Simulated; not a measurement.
# Resistivity of Lu from phonon scattering

Lu (space group P6₃/mmc, No. 194), a = 3.505 Å and c = 5.463 Å. Computed with PBE: phonons by linear response on 6 × 6 × 3 wavevectors and couplings interpolated to a 36 × 36 × 20 mesh, at the computed lattice constants.

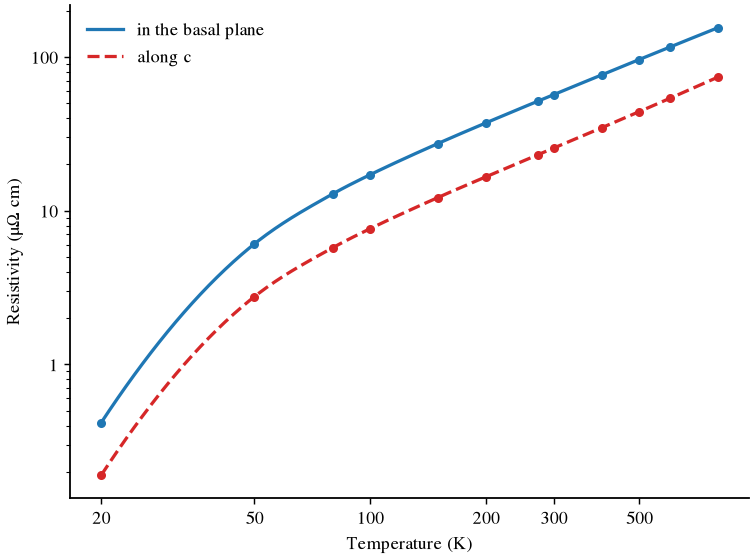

At 300 K scattering by phonons gives 56.9 μΩ cm in the basal plane and 25.5 μΩ cm along c. Above room temperature the resistivity in the basal plane rises as T to the power 1.02, in proportion to T, as the number of phonons does. Between 20 and 50 K the resistivity rises as T to the power 2.9: fewer phonons are excited, and those that are scatter electrons through small angles. Between the two finest meshes of electron states the mean over directions at 300 K still changes by 2 %. Impurities, defects and surfaces, which add to the resistivity of a real sample, are left out.

Measured cost: 5.6 min on 1 × NVIDIA GB200 (shared by up to 2 runs) with 16 threads of Arm Neoverse V2, shared host (DFPT phonons and electron-phonon coupling, PBE, Lu, 2 atoms, k-mesh 18×18×9, cutoff 420 eV, q-mesh 6×6×3, dense mesh 36×36×20).
